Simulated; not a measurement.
# Lattice dynamics of SnP (Fm-3m), part 2 of 2

Task: relax SnP (Fm-3m), then find its harmonic phonons.

DFT PBEsol+D3(BJ), scalar-relativistic, plane waves, PAW.

So far. Step 3 (Relaxing to small forces for the phonons): The forces vanish by symmetry and the pressure is 0.000 GPa, within the tolerances set. The cell now holds 20.22 Å³/atom. The relaxed cell has a = 5.449 Å (conventional setting).

## 4. Linear response at the zone centre

The zone centre comes first: it holds the modes that light can see, as far as symmetry allows. No field response is asked, since the mesh shows no gap.

File input.yaml:

```yaml
crystal:
  lattice:
    - [0.0, 2.724397668, 2.724397668]
    - [2.724397668, 0.0, 2.724397668]
    - [2.724397668, 2.724397668, 0.0]
  atoms:
    - { symbol: Sn, position: [0.5, 0.5, 0.5] }
    - { symbol: P, position: [0.0, 0.0, 0.0] }
kpoints:
  mp_grid: { grid: [12, 12, 12] }
hamiltonian:
  xc: pbesol
  dispersion: d3bj
scf:
  occupations: { method: methfessel_paxton, width: 0.15 }
output:
  eigenvalues: true
phonons:
  method: dfpt
```

The run is started by

```sh
$ dft run input.yaml --threads 4 --pin off --max-ram 7168MiB --backend cpu --events-out ev --progress --plain --runs-dir out
```

Numbers of over 12 decimals in the logs are rounded to 6 here.

The log of the run:

```text
[...]
Crystal: 2 atoms, lattice volume = 40.443 Å³
Basis set: ecut = 420 eV, 749 PW (Γ), exchange–correlation on 54×54×54 points (8 copies of the dense FFT grid, shifted against one another)
Bands: 14, of which v1, the nominal top of the filled ones, is band 10 counted from 1 (9 counted from 0)
Symmetry: 48 space group operations
k-points: 163 of 1728 (irreducible under 8 space group operations, time reversal used)
[...]
SCF iter   1: F=—  HF=-6690.741456 eV  |F-HF|=—  |Δ(HF+E_count)|=         —  Δρ=4.41e-3  dr2=1.20e-2  ethr=1.77e-3  ⟨swp⟩=5.6  Hψ=13517  notcnv=0
[...]
SCF iter   7: F=-6690.736491 eV  HF=-6690.736491 eV  |F-HF|=0.00e0  |Δ(HF+E_count)|=   1.67e-9  S|Δr|=    0.00e0  Δρ=1.32e-7  dr2=3.25e-12  ethr=1.00e-12  ⟨swp⟩=9.4  Hψ=16790  notcnv=0
SCF 1 converged in 7 iterations: F = -6690.736491 eV  dr2 = 3.25e-12
[...]
DFPT response loops at Γ: preconditioner auto → Kerker (q_TF=auto, 2.406 Å⁻¹) (partly filled bands, converged f_vac=0.000); β = 1.00, the filter's whole step (`scf.mixing.beta` (0.50) is not read by the response loops under this deck's `scf.mixing.preconditioner`; to damp them name `kerker` or `kerker_dos`, under which they read `scf.mixing.beta`, and type it under 1.00, their step now; both keys bind the ground state too); Broyden in place of MSR1
SCF converged after 7 iterations
[...]
Free energy (F): -6690.736491 eV
[...]
Internal energy: -6690.737211 eV  (E = F + TS)
E sigma→0 (E₀):  -6690.736671 eV
Entropy (-TS):   0.000720 eV (0.360 meV/atom)
Fermi energy:    11.193884 eV
[...]
--- Band table (eV; the first three rows and the last of 163) ---
  k-point 0: bands = [... 6 lower, 9.7257, 9.7257, 9.7257, 9.7864, 16.7419, 16.7419, 16.7419, 17.3723]
  k-point 1: bands = [... 6 lower, 8.3264, 9.7320, 9.7320, 10.9930, 16.1389, 16.3951, 16.3951, 17.1231]
  k-point 2: bands = [... 6 lower, 6.8162, 9.7618, 9.7618, 11.8766, 15.2540, 15.2540, 15.4029, 17.5199]
  k-point 162: bands = [... 6 lower, 3.7857, 5.6376, 5.6376, 12.0294, 13.6422, 16.7134, 16.7134, 20.8001]
--- Phonons (Γ-DFPT): 2 representative perturbations + reference, on 163 of 1728 k-points (Σ response iterations 5) ---
  k mesh reduced under 8 symmetry operations, with k and −k counted as one. Each operation leaves every solved perturbation unchanged. A smaller set is not used because it would not reduce the number of displacements times k-points to solve
  ASR residual: 8.394e-5 → 0.000e0 eV/Å²; symmetrization residual: 2.630e-6 eV/Å²
  pairwise dispersion correction: d3bj (s6 = 1.0, s8 = 2.9491, a1 = 0.4466, a2_bohr = 6.1742), with the weights of each atom's references fixed at the reference crystal's, and the forces and stress that the weights' published response gives there kept as a pressure on the atom's counted neighbours (hamiltonian.dispersion)
  ASR residual per site (eV/Å²): 5.26e-6 8.39e-5
  Γ frequencies (cm⁻¹): 0.00 0.00 0.00 158.80 158.80 158.80
  non-analytic LO–TO correction: not included (Born effective charges unavailable; polar crystals: no LO–TO splitting at Γ)
```

Run time: 26 s. Hardware: 4 threads of Arm Neoverse N1, shared host; peak memory 0.58 GiB.

Reading the cycles: dr2 is the Hartree energy of the density residual (eV), the measure of convergence; HF is the Harris–Foulkes estimate of the energy, which meets the free energy F at convergence.

Numbers from this step:

- sum-rule residual before enforcement: 8.39e-5 eV/Å²
- point group: m-3m
- highest optical mode at the zone centre (no LO-TO term): 158.8 cm⁻¹
- lowest optical zone-centre mode: 158.8 cm⁻¹

Patterns of degenerate modes are one choice out of their space. The modes at Γ (shares of kinetic energy by element, %):

| mode | frequency (cm⁻¹) | symmetry | Sn % | P % |
| --- | --- | --- | --- | --- |
| 1 | 0.0 | acoustic | 79 | 21 |
| 2 | 0.0 | acoustic | 79 | 21 |
| 3 | 0.0 | acoustic | 79 | 21 |
| 4 | 158.8 | T1u | 21 | 79 |
| 5 | 158.8 | T1u | 21 | 79 |
| 6 | 158.8 | T1u | 21 | 79 |

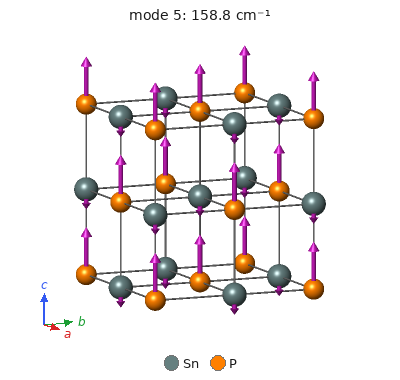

Displacement patterns of mode 5 at Γ; arrows are exaggerated. Some periodic images of atoms are drawn too.

Before it was imposed, the acoustic sum rule was missed by 8.4e-5 eV/Å². Small misses are needed for a sound result but don't prove that mesh and cutoff are converged. The lowest optical mode is real, 159 cm⁻¹.

## 5. Phonons on a q mesh

Stability and thermal properties need the whole zone. Linear response on a 4×4×4 q mesh gives force constants as far as a supercell of that size would.

input.yaml, as its differences from that of step 4:

```diff
@@ -19 +19,8 @@
   method: dfpt
+  qmesh: [4, 4, 4]
+  temperatures: { t_max: 1000, t_step: 50 }
+  qpath:
+    path:
+      - [[0.0, 0.0, 0.0], [0.5, 0.0, 0.5], [0.625, 0.25, 0.625]]
+      - [[0.375, 0.375, 0.75], [0.0, 0.0, 0.0], [0.5, 0.5, 0.5], [0.5, 0.25, 0.75], [0.5, 0.0, 0.5]]
+    npoints: 10
```

The log of the run:

```text
[...]
Crystal: 2 atoms, lattice volume = 40.443 Å³
Basis set: ecut = 420 eV, 749 PW (Γ), exchange–correlation on 54×54×54 points (8 copies of the dense FFT grid, shifted against one another)
Bands: 14, of which v1, the nominal top of the filled ones, is band 10 counted from 1 (9 counted from 0)
Symmetry: 48 space group operations
k-points: 72 of 1728
[...]
SCF iter   1: F=—  HF=-6690.741470 eV  |F-HF|=—  |Δ(HF+E_count)|=         —  Δρ=4.40e-3  dr2=1.20e-2  ethr=1.77e-3  ⟨swp⟩=5.6  Hψ=5968  notcnv=0
[...]
SCF iter   7: F=-6690.736491 eV  HF=-6690.736491 eV  |F-HF|=2.73e-12  |Δ(HF+E_count)|=   1.77e-9  S|Δr|=    0.00e0  Δρ=1.32e-7  dr2=3.24e-12  ethr=1.00e-12  ⟨swp⟩=9.5  Hψ=7436  notcnv=0
SCF 1 converged in 7 iterations: F = -6690.736491 eV  dr2 = 3.24e-12
[...]
phonons: the bands overlap, so this run is a metal and interpolates without the dipole-dipole term. If the crystal is really an insulator or semiconductor, its LO-TO splitting is missing
NSCF: frozen V_eff on 72 k-points
[...]
DFPT response loops at q = (0, 0, 0) (fractional): preconditioner auto → Kerker (q_TF=auto, 2.406 Å⁻¹) (partly filled bands, converged f_vac=0.000); β = 1.00, the filter's whole step (`scf.mixing.beta` (0.50) is not read by the response loops under this deck's `scf.mixing.preconditioner`; to damp them name `kerker` or `kerker_dos`, under which they read `scf.mixing.beta`, and type it under 1.00, their step now; both keys bind the ground state too); Broyden in place of MSR1
[...]
SCF converged after 7 iterations
[...]
Free energy (F): -6690.736491 eV
[...]
Internal energy: -6690.737211 eV  (E = F + TS)
E sigma→0 (E₀):  -6690.736671 eV
Entropy (-TS):   0.000720 eV (0.360 meV/atom)
Fermi energy:    11.193884 eV
[...]
--- Band table (eV; the first three rows and the last of 72) ---
  k-point 0: bands = [... 6 lower, 9.7257, 9.7257, 9.7257, 9.7864, 16.7419, 16.7419, 16.7419, 17.3723]
  k-point 1: bands = [... 6 lower, 8.3264, 9.7320, 9.7320, 10.9930, 16.1389, 16.3951, 16.3951, 17.1231]
  k-point 2: bands = [... 6 lower, 6.8162, 9.7618, 9.7618, 11.8766, 15.2540, 15.2540, 15.4029, 17.5199]
  k-point 71: bands = [... 6 lower, 3.7857, 5.6376, 5.6376, 12.0294, 13.6422, 16.7134, 16.7134, 20.8001]
--- Phonons (Γ-DFPT): 2 representative perturbations + reference (Σ response iterations 5) ---
  ASR residual: 8.320e-5 → 0.000e0 eV/Å²; symmetrization residual: 2.196e-6 eV/Å²
[...]
ASR residual per site (eV/Å²): 6.41e-6 8.32e-5
  Γ frequencies (cm⁻¹): 0.00 0.00 0.00 158.80 158.80 158.80
--- Phonons (arbitrary-q DFPT): 8 irreducible q on the 4×4×4 mesh ---
  q = [0.0000, 0.0000, 0.0000] (star 1, of the zone-centre solve; hermiticity 1.93e-6, symmetrization 8.51e-12): -0.00 0.00 0.00 158.80 158.80 158.80
  q = [0.0000, 0.0000, 0.2500] (star 8, 2 solved perturbations on 936 of 1728 k-point pairs; hermiticity 6.68e-7, symmetrization 8.71e-13): 81.37 81.37 117.82 200.10 201.26 201.26
[...]
q = [0.0000, 0.2500, 0.2500] (star 6, 4 solved perturbations in 1608 linear systems a pass and spin channel, the states on 510 of 1728 k-point pairs; hermiticity 4.62e-7, symmetrization 4.41e-13): 54.39 54.39 131.64 206.83 206.83 260.07
[...]
sum rule: each row above includes the acoustic sum rule's correction from the zone centre's row sums; it moved no ω² by more than (0.85 cm⁻¹)²
  mesh force constants: q→R imaginary residual 4.30e-18; ASR residual 8.320e-5 → 0.000e0 eV/Å²; symmetrization residual 2.665e-15 eV/Å²
  interpolated dispersion: 62 rows × 6 modes
  density of states and harmonic sums: on the 20×20×20 q-mesh, interpolated from the force constants of a 4×4×4 supercell (no non-analytic term)
  largest difference from the sums on the solved wave vectors: F 1.27e-2 eV, S 1.67e-5 and C_V 4.03e-6 eV/K
  zero-point energy: 0.062798 eV/cell   skipped modes (ω ≤ 0): 3   left out of the sums: 6.25e-5 of the cell's modes: C_V's classical limit lies that fraction below 3 k_B per atom; for a crystal, a wire or a layer, F and S can be off by more, and a phonons.interpolated_qmesh denser along its periods is the remedy for the sampling
```

Wall time 6.5 min (4 threads); peak memory 2.4 GiB; 23 min of CPU time.

This step gave:

* sum-rule residual before enforcement: 8.32e-5 eV/Å²
* lowest frequency on the path: 0 cm⁻¹
* highest frequency on the path or at a solved wavevector: 278.4 cm⁻¹
* mean frequency: 168.8 cm⁻¹
* Debye temperature (second moment): 340 K
* logarithmic mean frequency: 151.5 cm⁻¹
* lowest mode on the q mesh (acoustic modes at Γ apart): 54.39 cm⁻¹
* zero-point energy per atom: 31.4 meV
* heat capacity at 300 K: 23.42 J/(mol atoms K)
* vibrational entropy at 300 K: 33.70 J/(mol atoms K)

Frequencies (cm⁻¹) solved at each irreducible wavevector; negative means imaginary. Frequencies by wavevector, by row:

| q in reciprocal lattice units | star | mode 1 | mode 2 | mode 3 | mode 4 | mode 5 | mode 6 |
| --- | --- | --- | --- | --- | --- | --- | --- |
| 0 0 0 | 1 | 0 | 0 | 0 | 158.8 | 158.8 | 158.8 |
| 0 0 0.25 | 8 | 81.4 | 81.4 | 117.8 | 200.1 | 201.3 | 201.3 |
| 0 0 -0.5 | 4 | 118.9 | 118.9 | 175.3 | 240.3 | 240.3 | 263.4 |
| 0 0.25 0.25 | 6 | 54.4 | 54.4 | 131.6 | 206.8 | 206.8 | 260.1 |
| 0 0.25 -0.5 | 24 | 92.8 | 99.8 | 128.5 | 234.7 | 235.9 | 256.1 |
| 0 0.25 -0.25 | 12 | 75.4 | 115 | 151.7 | 238.5 | 247.5 | 255.1 |
| 0 -0.5 -0.5 | 3 | 62.9 | 62.9 | 91.1 | 216.3 | 216.3 | 278.4 |
| 0.25 -0.5 -0.25 | 6 | 82.7 | 82.7 | 126.5 | 235.1 | 250.7 | 250.7 |

Interpolated from a 4×4×4 q mesh. The phonon branches at the labelled points (cm⁻¹):

| point | branch 1 | branch 2 | branch 3 | branch 4 | branch 5 | branch 6 |
| --- | --- | --- | --- | --- | --- | --- |
| Γ | 0 | 0 | 0 | 159 | 159 | 159 |
| X | 63 | 63 | 91 | 216 | 216 | 278 |
| U | 82 | 94 | 115 | 234 | 236 | 256 |
| jump to K | 82 | 94 | 115 | 234 | 236 | 256 |
| Γ | 0 | 0 | 0 | 159 | 159 | 159 |
| L | 119 | 119 | 175 | 240 | 240 | 263 |
| W | 83 | 83 | 126 | 235 | 251 | 251 |
| X | 63 | 63 | 91 | 216 | 216 | 278 |

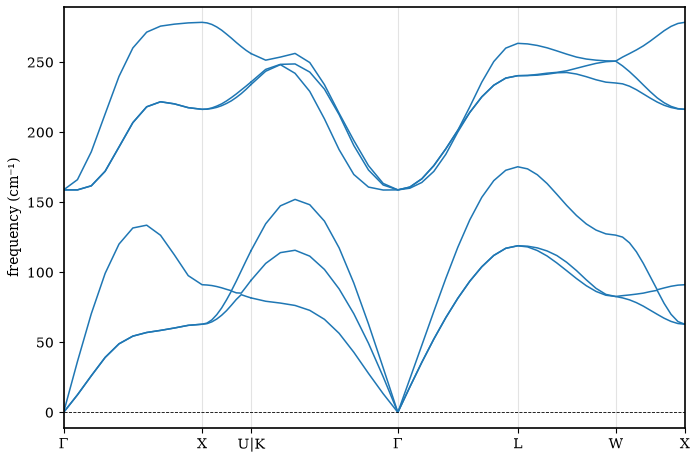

Phonon branches along the path.

The phonon density of states has structure finer than the step of the table below, so its rows give means over 20 cm⁻¹, whole bins alone (the curve runs from 2.5 to 278 cm⁻¹). Peaks (cm⁻¹: height): 82.5: 0.0460, 242.5: 0.0907, 257.5: 0.0658.

Tetrahedra on a 20×20×20 mesh, mean over bins of 5 cm-1. Interpolated from a 4×4×4 q mesh. The phonon density of states by wavenumber; means over each step:

| wavenumber (cm⁻¹) | phonon density of states (1/cm⁻¹/cell) |
| --- | --- |
| 20 | 6.5e-4 |
| 40 | 0.00285 |
| 60 | 0.0149 |
| 80 | 0.0378 |
| 100 | 0.0385 |
| 120 | 0.0249 |
| 140 | 0.0212 |
| 160 | 0.0108 |
| 180 | 0.00585 |
| 200 | 0.00874 |
| 220 | 0.0310 |
| 240 | 0.0655 |
| 260 | 0.0349 |

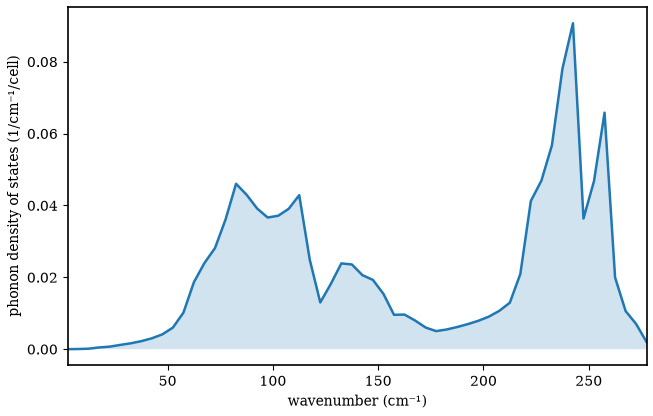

Phonon density of states, plotted against wavenumber.

The partial phonon density of states has structure finer than the step of the table below, so its rows give means over 20 cm⁻¹, whole bins alone (the curve runs from -10 to 297 cm⁻¹). Peaks (cm⁻¹: height): P 240.7: 0.0882, 256.1: 0.0666; Sn 86.4: 0.0413, 99.9: 0.0397, 109.6: 0.0407, 134.6: 0.0248.

Phonopy on the run's constants, 17x17x17 mesh, Gaussian sigma 2.2 cm-1. Interpolated from a 4×4×4 q mesh. The partial phonon density of states by wavenumber; means over each step; values in 1/cm⁻¹/cell:

| wavenumber (cm⁻¹) | P | Sn |
| --- | --- | --- |
| 0 | 6.1e-6 | 2.5e-5 |
| 20 | 1.3e-4 | 5.4e-4 |
| 40 | 5.0e-4 | 0.00244 |
| 60 | 0.00166 | 0.0133 |
| 80 | 0.00317 | 0.0348 |
| 100 | 0.00189 | 0.0356 |
| 120 | 6.5e-4 | 0.0244 |
| 140 | 4.8e-4 | 0.0209 |
| 160 | 0.00190 | 0.00905 |
| 180 | 0.00456 | 0.00137 |
| 200 | 0.00813 | 9.9e-4 |
| 220 | 0.0275 | 0.00240 |
| 240 | 0.0627 | 0.00271 |
| 260 | 0.0344 | 0.00121 |
| 280 | 0.00237 | 1.2e-4 |

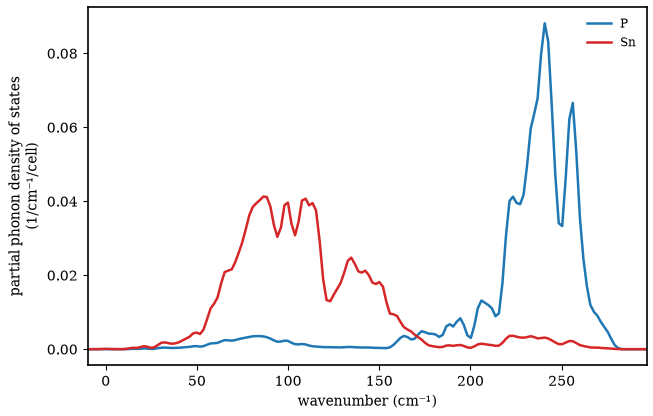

Partial phonon density of states against wavenumber.

Second derivatives of the energy by pair, one row for each kind of neighbour of each atom listed. Each entry sums the pair over the periodic images of the supercell that the q mesh stands for, and in a polar crystal it holds the long-range dipole part too. Force constants by pair, by row:

| atom | neighbour | distance (Å) | third of the trace (eV/Å²) | along the pair's line (eV/Å²) |
| --- | --- | --- | --- | --- |
| Sn1 | itself | 0 | 6.005 | – |
| Sn1 | P | 2.724 | -0.5214 | -1.581 |
| Sn1 | Sn | 3.853 | -0.116 | -0.7364 |
| Sn1 | P | 4.719 | 0.0036 | -0.0044 |
| Sn1 | Sn | 5.449 | -0.4019 | -0.9768 |
| Sn1 | P | 6.092 | 0.0444 | 0.072 |
| Sn1 | Sn | 6.673 | -0.0035 | -2.00e-4 |
| P2 | itself | 0 | 6.084 | – |
| P2 | Sn | 2.724 | -0.5214 | -1.581 |
| P2 | P | 3.853 | -0.2266 | -0.4139 |
| P2 | Sn | 4.719 | 0.0036 | -0.0044 |
| P2 | P | 5.449 | -0.1706 | -0.3915 |
| P2 | Sn | 6.092 | 0.0444 | 0.072 |
| P2 | P | 6.673 | -0.0247 | -0.021 |

Harmonic thermodynamic functions per atom, from the density of states. Interpolated from a 4×4×4 q mesh. Thermodynamic functions, by row:

| T (K) | F_vib (meV/atom) | S (J/mol-atom/K) | C_V (J/mol-atom/K) |
| --- | --- | --- | --- |
| 0 | 31.4 | 0 | 0 |
| 50 | 30.88 | 3.478 | 7.206 |
| 100 | 27.07 | 11.3 | 15.57 |
| 200 | 8.09 | 24.5 | 21.75 |
| 300 | -22.33 | 33.7 | 23.42 |
| 400 | -60.96 | 40.54 | 24.07 |
| 500 | -105.9 | 45.95 | 24.38 |
| 600 | -155.9 | 50.41 | 24.55 |
| 700 | -210.1 | 54.2 | 24.65 |
| 800 | -268.1 | 57.49 | 24.72 |
| 900 | -329.2 | 60.41 | 24.77 |
| 1000 | -393.2 | 63.02 | 24.8 |

Harmonic mean-square displacement, third of the trace. Interpolated from a 4×4×4 q mesh. Mean square displacements, by row:

| T (K) | Sn1 U_eq (Å²) | P2 U_eq (Å²) |
| --- | --- | --- |
| 0 | 0.00146 | 0.0026 |
| 100 | 0.00276 | 0.00335 |
| 300 | 0.0074 | 0.00712 |
| 600 | 0.01464 | 0.0136 |

Symmetry leaves 8 wavevectors to solve. The lowest mode among them, the acoustic zeros apart, lies at q = (0, 0.25, 0.25) and is real, 54.4 cm⁻¹.

## 6. Another isotope

An isotope changes the mass and not the force constants, so no new electronic calculation is needed; the shifts show which modes move this element.

The same force constants with the mass of Sn changed from 118.710 to 123.905 u (phonopy, no LO-TO term). Both lists are sorted by frequency; levels can cross, so a row need not hold one and the same mode. Modes under 3 cm⁻¹ are left out. Isotope shifts, by row:

| q | rank | natural mass (cm⁻¹) | changed mass (cm⁻¹) |
| --- | --- | --- | --- |
| 0 0 0 | 4 | 158.8 | 158.1 |
| 0 0 0 | 5 | 158.8 | 158.1 |
| 0 0 0 | 6 | 158.8 | 158.1 |
| 0 0 0.25 | 1 | 81.37 | 79.79 |
| 0 0 0.25 | 2 | 81.37 | 79.79 |
| 0 0 0.25 | 3 | 117.8 | 115.6 |
| 0 0 0.25 | 4 | 200.1 | 199.6 |
| 0 0 0.25 | 5 | 201.3 | 200.9 |
| 0 0 0.25 | 6 | 201.3 | 200.9 |
| 0 0 -0.5 | 1 | 118.9 | 116.4 |
| 0 0 -0.5 | 2 | 118.9 | 116.4 |
| 0 0 -0.5 | 3 | 175.3 | 171.6 |
| 0 0 -0.5 | 4 | 240.3 | 240.3 |
| 0 0 -0.5 | 5 | 240.3 | 240.3 |
| 0 0 -0.5 | 6 | 263.4 | 263.4 |
| 0 0.25 0.25 | 1 | 54.39 | 53.36 |
| 0 0.25 0.25 | 2 | 54.39 | 53.36 |
| 0 0.25 0.25 | 3 | 131.6 | 128.9 |
| 0 0.25 0.25 | 4 | 206.8 | 206.3 |
| 0 0.25 0.25 | 5 | 206.8 | 206.3 |
| 0 0.25 0.25 | 6 | 260.1 | 260 |

A mode of this element alone would shift by -2.12 %. The highest zone-centre frequency without the field goes from 158.8 to 158.1 cm⁻¹ (-0.4 %). The product of the frequency ratios over all optical modes at Γ is 0.987; the product rule, (m/m′)^(3k/2) (M′/M)^(3/2) with k = 1 such atoms and M the mass of the cell, gives 0.987.

## 7. What came out

```
space group after relaxation (within 0.01 Å)            : Fm-3m
volume per atom                                         : 20.2 Å³
electronic character                                    : no gap on this mesh
highest optical mode at the zone centre (no LO-TO term) : 159 cm⁻¹
lowest optical zone-centre mode                         : 159 cm⁻¹
lowest mode on the q mesh (acoustic modes at Γ apart)   : 54.4 cm⁻¹
highest frequency on the path or at a solved wavevector : 278 cm⁻¹
zero-point energy per atom                              : 31.4 meV
heat capacity at 300 K                                  : 23.4 J/(mol atoms K)
vibrational entropy at 300 K                            : 33.7 J/(mol atoms K)
Debye temperature (second moment)                       : 340 K
imaginary modes on the 4×4×4 q mesh                     : none
```

What this shows: The structure is a minimum as far as tested: no mode is imaginary at the 8 irreducible wavevectors of the 4×4×4 mesh, and the softest away from the acoustic zeros lies at 54 cm⁻¹. The optical modes at Γ form one degenerate level at 159 cm⁻¹. The highest mode in this list at Γ, 158.8 cm⁻¹, is mostly motion of P (79 % of the kinetic energy). With no gap, or one that is small against the smearing, the frequencies hang on the k mesh and the smearing, most of all near Kohn anomalies. The phonon runs are without spin polarisation, although the cell has an odd electron count. Spin-orbit coupling is left out, which can matter for the heavy elements here. A phonon run warned that its eigensolver left some bands unconverged in a pass. In the phonons the program treats the change of the C6 weights of the dispersion term with coordination only in part. These are harmonic frequencies at zero temperature: anharmonic shifts, linewidths and thermal expansion are left out.

[Logs are printed without paths, hosts, clocks, repeated set-up lines and the standing remarks that a program may print on its own settings, such as how far it seeks lower states.]

[Hosts, paths, dates, database ids (printed as entryN), source tags and the programs' standing remarks are cut or masked in the printed files.]
